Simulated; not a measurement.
# BaO: from ε₂ to the dielectric constant ε∞

BaO (space group Fm3̄m, No. 225), a = 5.491 Å. The program computed the response with PBEsol, for independent particles, on a mesh of 10 × 10 × 10 k-points with the bands interpolated in between, with Gaussian lines of 0.17 eV full width.

By the Kramers–Kronig relation, ε₂ at all energies fixes ε₁ at zero, which with the ions held still is ε∞.

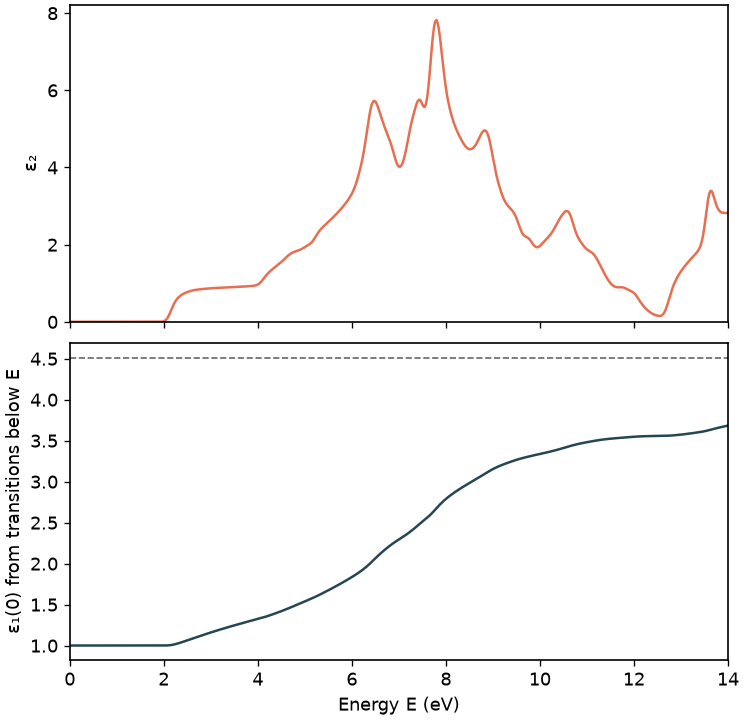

The lower curve adds up the transitions by ε₁(0) = 1 + (2/π) ∫ ε₂(E)/E dE, from zero to the energy on the axis. The dashed line marks where the run's own curve of ε₁ starts, 4.51. Half of what exceeds 1 is reached at 7.9 eV; transitions above 10 eV add 1.18. The integral ends at 3.68; the missing 0.83 belongs to transitions beyond the plot. Weighted with E instead of 1/E, the same integral counts electrons: up to 14 eV it comes to 4.7 electrons for each BaO.

Without local fields ε∞ as a rule comes out larger than with them. Excitons are missing, so measured absorption is stronger near its onset. PBEsol as a rule gives too small a gap, and with it too large a dielectric constant.

Measured cost: 4.4 s on 4 threads of AMD EPYC 9R14 (Zen 4), shared host (SCF, optical response and bands, PBEsol, BaO, 2 atoms, k-mesh 7×7×7, cutoff 420 eV, dense mesh 10×10×10).
